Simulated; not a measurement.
WO3: single-point calculation

- system: WO3 (8 atoms in the cell)
- method: DFT PBE, scalar-relativistic, plane waves, PAW, no spin polarisation

The structure derives from an entry of the Crystallography Open Database. It belongs to a series of runs on one base structure; here: band edges and mean potential of the bulk.

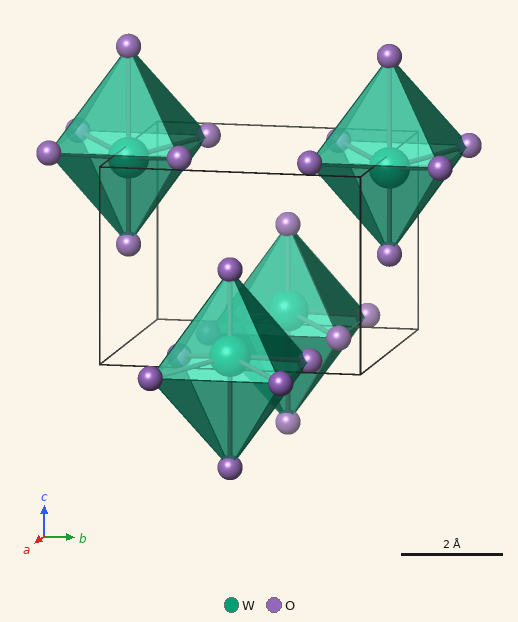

The input geometry (polyhedral view of the cell of the calculation, seen slightly off an axis; polyhedra are completed across the faces of the cell). An atom can appear more than once, as a periodic image.

The input
```yaml
crystal:
  lattice:
    - [5.3429800183, 0.0, 0.0]
    - [0.0, 5.3429800183, 0.0]
    - [0.0, 0.0, 4.0145959279]
  atoms:
    - { symbol: W, position: [0.5, 0.0, 0.931361222] }
    - { symbol: W, position: [0.0, 0.5, 0.068638778] }
    - { symbol: O, position: [0.25, 0.75, 0.0] }
    - { symbol: O, position: [0.75, 0.75, 0.0] }
    - { symbol: O, position: [0.75, 0.25, 0.0] }
    - { symbol: O, position: [0.25, 0.25, 0.0] }
    - { symbol: O, position: [0.5, 0.0, 0.4950241958] }
    - { symbol: O, position: [0.0, 0.5, 0.5049758042] }
basis:
  ecutwfc: 420
kpoints:
  mp_grid: { grid: [6, 6, 8] }
  band_path: { path: [VBM, CBM], npoints: 2 }
hamiltonian:
  xc: pbe
scf:
  occupations: { method: gaussian, width: 0.02 }
output:
  forces: true
  stress: true
  eigenvalues: true
```

Machine: 4 threads of Intel Xeon @ 2.50GHz (Skylake/Cascade Lake), 189 GiB of memory available, shared host.

Launch command:
```bash
dft run input.yaml --threads 4 --pin off --max-ram 9216MiB --backend cpu --events-out ev --progress --plain --runs-dir out
```

Log
```
Engine: dft, x86_64-unknown-linux-gnu
Pseudopotentials: kind: paw
Pseudopotential: W, paw, valence charge 14, recommended cutoff 420 eV (normal), W.paw
Pseudopotential: O, paw, valence charge 6, recommended cutoff 420 eV (normal), O.paw
Functional definition: PBE
  parameter kappa = 0.804
  parameter beta = 0.06672455060314922
  exchange = pbe_x(kappa = kappa, mu = beta*pi^2/3)
  correlation = pbe_c(beta = beta)
Crystal: 8 atoms, lattice volume = 114.606 Å³
Basis set: ecut = 420 eV, 2189 PW (Γ), exchange–correlation on 72×72×54 points (8 copies of the dense FFT grid, shifted against one another)
Bands: 40, of which v1, the nominal top of the filled ones, is band 32 counted from 1 (31 counted from 0)
Symmetry: 16 space group operations
Space group: P4/nmm (ITA 129), of the structure as read, at distance tolerance 4.9e-5 Å
k-points: 50 of 288
Non-local potential: W, projectors of the file, l = 0: 3, l = 1: 2, l = 2: 2, l = 3: 1
Non-local potential: O, projectors of the file, l = 0: 2, l = 1: 2, l = 2: 1
PAW form: soft (Blöchl's): semilocal exchange-correlation on the pseudo side does not see the compensation charge
PAW one-centre angular grid: W, 590 points (default); XC on 64 Gauss nodes
PAW one-centre angular grid: O, 110 points (default); XC on 64 Gauss nodes
Initial density: superposition of atomic densities (neutral atoms: chi_scale 0, normalization atom), corrected by the library's trained network
Initial wavefunctions: pseudopotential atomic-orbital guess
Functional: x = pbe(κ = 0.804, μ = 0.2195149727645171), c = pbe(β = 0.06672455060314922)
SCF iter   1: F=—  HF=-24176.779565 eV  |F-HF|=—  |Δ(HF+E_count)|=         —  Δρ=2.85e-3  dr2=5.88e-3  ethr=1.77e-3  ⟨swp⟩=6.1  Hψ=8032  notcnv=0
preconditioner: auto → Resta (q_TF=auto, 2.476 Å⁻¹)  ε∞=5.5  [insulator: Δε(μ)=0.616 eV  Ē_g=11.267 eV  σ=0.020 eV  W_gap=1.00  n_scr=30 (ndim 8)  ℏωp=24.0 eV  f_vac=0.205  D(μ)=0.00/eV (n_scr^D=0)  ε∞_Penn≈5.5]
SCF iter   2: F=—  HF=-24176.779617 eV  |F-HF|=—  |Δ(HF+E_count)|=   5.18e-5  Δρ=1.67e-3  dr2=1.53e-3  ethr=9.18e-6  ⟨swp⟩=2.0  Hψ=4126  notcnv=0  defer=95
SCF iter   3: F=—  HF=-24176.779860 eV  |F-HF|=—  |Δ(HF+E_count)|=   2.44e-4  Δρ=7.34e-4  dr2=5.80e-4  ethr=2.38e-6  ⟨swp⟩=2.1  Hψ=3022  notcnv=0  defer=95
SCF iter   4: F=—  HF=-24176.779882 eV  |F-HF|=—  |Δ(HF+E_count)|=   2.13e-5  Δρ=1.51e-4  dr2=2.48e-5  ethr=9.06e-7  ⟨swp⟩=2.5  Hψ=3171  notcnv=0  defer=95
SCF iter   5: F=—  HF=-24176.779180 eV  |F-HF|=—  |Δ(HF+E_count)|=   7.02e-4  Δρ=9.39e-5  dr2=9.37e-6  ethr=3.87e-8  ⟨swp⟩=2.0  Hψ=3209  notcnv=0  defer=95
SCF iter   6: F=—  HF=-24176.779180 eV  |F-HF|=—  |Δ(HF+E_count)|=   1.85e-7  Δρ=3.66e-5  dr2=1.37e-6  ethr=1.46e-8  ⟨swp⟩=2.0  Hψ=3097  notcnv=0  defer=95
SCF iter   7: F=—  HF=-24176.779180 eV  |F-HF|=—  |Δ(HF+E_count)|=   2.24e-8  Δρ=9.10e-6  dr2=1.66e-7  ethr=2.14e-9  ⟨swp⟩=2.4  Hψ=2847  notcnv=0  defer=95
SCF iter   8: F=-24176.779180 eV  HF=-24176.779180 eV  |F-HF|=2.86e-9  |Δ(HF+E_count)|=   6.63e-8  Δρ=2.14e-6  dr2=8.05e-9  ethr=1.56e-10  ⟨swp⟩=9.0  Hψ=7316  notcnv=0
SCF 1 converged in 8 iterations: F = -24176.779180 eV  dr2 = 8.05e-9
  greatest PAW one-centre occupation: 1.000 electrons in one spin orbital (limit 2), on the W atom at site 1 (counted from 0), in its partial waves of l = 0
NSCF: frozen V_eff on 40 k-points
NSCF: frozen V_eff on 40 k-points
NSCF: frozen V_eff on 40 k-points
NSCF: frozen V_eff on 20 k-points
NSCF: frozen V_eff on 10 k-points
NSCF: frozen V_eff on 10 k-points
NSCF: frozen V_eff on 10 k-points
NSCF: frozen V_eff on 10 k-points
NSCF: frozen V_eff on 5 k-points
NSCF: frozen V_eff on 3 k-points
SCF converged after 8 iterations
Free energy (F): -24176.779180 eV
Harris-Foulkes:  -24176.779180 eV  (|F-HF|=2.86e-9)
Internal energy: -24176.779180 eV  (E = F + TS)
E sigma→0 (E₀):  -24176.779180 eV
Fermi energy:    6.040161 eV
--- Per-component energies (eV) ---
  E_band       = -726.538392
  E_kinetic    = 1936.898162
  E_local      = -5532.983408  (includes V_loc(G=0)·N_el)
  E_nonlocal   = 283.234143
  E_hartree    = 2039.765634
  E_xc         = -969.439125
  E_vxc        = -1032.415751  (∫ρ·V_xc dr)
  E_paw        = -18071.020336  (= ΣΔE_a)
  E_vpaw       = -460.813573  (= ΣTr[D̂ρ^β])
  E_aug_tail   = 0.014639  (compensation charges beyond the density's cutoff)
  E_ewald      = -3863.248888
  E_smearing   = -0.000000  (= −TS)
  E_closure    = -0.000000  (closes the sum)
  Σ components = -24176.779180   (vs F -24176.779180, Δ=0.00e0)
--- Forces (eV/Å), atoms counted from 1 ---
  atom   1  W      0.00000000     0.00000000    -0.00031958
  atom   2  W      0.00000000     0.00000000     0.00031958
  atom   3  O      0.00000000     0.00000000     0.00000000
  atom   4  O      0.00000000    -0.00000000    -0.00000000
  atom   5  O      0.00000000     0.00000000    -0.00000000
  atom   6  O      0.00000000    -0.00000000     0.00000000
  atom   7  O      0.00000000     0.00000000     0.00044543
  atom   8  O      0.00000000     0.00000000    -0.00044543
  max |Σ_I F_I| component: 1.48e-28 eV/Å
--- Stress (GPa, compression-positive) ---
        0.000702       0.000000       0.000000
        0.000000       0.000702       0.000000
        0.000000       0.000000       0.005028
  P = ⅓ Tr σ = 0.0021 GPa (0.021 kbar)
--- Band table (eV; the first three rows and the last of 50) ---
  k-point 0: bands = ["-69.0514", "-69.0510", "-33.3901", "-33.3865", "-33.3222", "-33.3222", "-33.2559", "-33.2559", "-12.6618", "-11.8801", "-11.8770", "-11.7105", "-10.7691", "-10.7691", "-1.3111", "-1.0441", "0.2450", "1.6739", "1.6739", "2.4838", "2.8387", "2.8387", "2.9751", "2.9751", "3.0928", "4.1122", "4.1531", "4.1531", "4.5340", "4.6132", "4.6132", "5.7258", "6.3488", "7.4002", "7.4002", "10.3414", "10.6363", "10.6363", "10.9969", "11.0414"]
  k-point 1: bands = ["-69.0514", "-69.0509", "-33.3955", "-33.3917", "-33.3219", "-33.3219", "-33.2557", "-33.2557", "-12.6179", "-11.8782", "-11.7602", "-11.6365", "-10.7669", "-10.7669", "-1.3115", "-1.0438", "0.2551", "1.3695", "1.3695", "1.9268", "2.4932", "2.7905", "2.7905", "3.0500", "3.0500", "3.9385", "4.2971", "4.2971", "4.5053", "4.6123", "4.6123", "5.7259", "6.3502", "7.7303", "7.7303", "10.6868", "10.6868", "10.9955", "11.0299", "11.0414"]
  k-point 2: bands = ["-69.0513", "-69.0509", "-33.4082", "-33.4042", "-33.3212", "-33.3212", "-33.2552", "-33.2552", "-12.5307", "-11.8737", "-11.4635", "-11.4187", "-10.7618", "-10.7618", "-1.3111", "-1.0420", "0.2803", "0.7628", "0.8707", "0.8707", "1.1742", "2.6380", "2.6380", "2.9960", "2.9960", "3.7269", "4.4364", "4.5837", "4.5837", "4.7848", "4.7848", "5.7281", "6.3534", "8.4619", "8.4619", "10.8449", "10.8449", "10.9927", "11.0413", "12.1330"]
  k-point 49: bands = ["-69.0511", "-69.0511", "-33.4239", "-33.4239", "-33.3242", "-33.3242", "-33.2508", "-33.2508", "-12.1331", "-12.1331", "-11.0037", "-11.0037", "-10.7926", "-10.7926", "-1.1928", "-1.1928", "-0.5413", "-0.5413", "0.3249", "0.3249", "2.2450", "2.2450", "2.3719", "2.3719", "3.3117", "3.3117", "3.7755", "3.7755", "3.9658", "3.9658", "5.3373", "5.3373", "9.4516", "9.4516", "9.6889", "9.6889", "11.1799", "11.1799", "12.2833", "12.2833"]
```

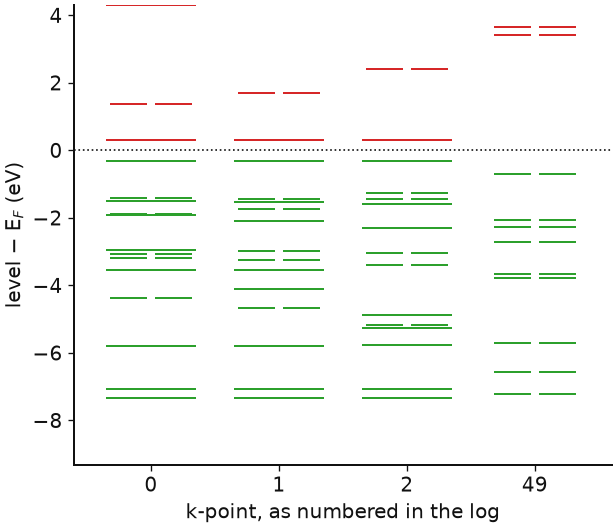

Kohn–Sham levels near the Fermi level (dotted) at the few k-points that the log prints; levels within 0.02 eV of each other stand side by side. Among these points the highest filled and lowest empty levels are 0.62 eV apart, which is the gap on the mesh.

Key numbers

- outcome: converged
- space group (tolerance 0.01 Å): P4/nmm (129)
- electrons treated: 64
- free energy: −24176.7792 eV
- Fermi energy: 6.040 eV
- gap on the k-point mesh: 0.62 eV
- gap on the band path: 0.62 eV
- pressure: 0.00 GPa
- largest force (length of the vector): under 0.001 eV/Å
- wall time: 16 s (CPU time 57 s)
- peak memory: 0.54 GiB

Remarks

Spin–orbit coupling is left out, which matters for W.
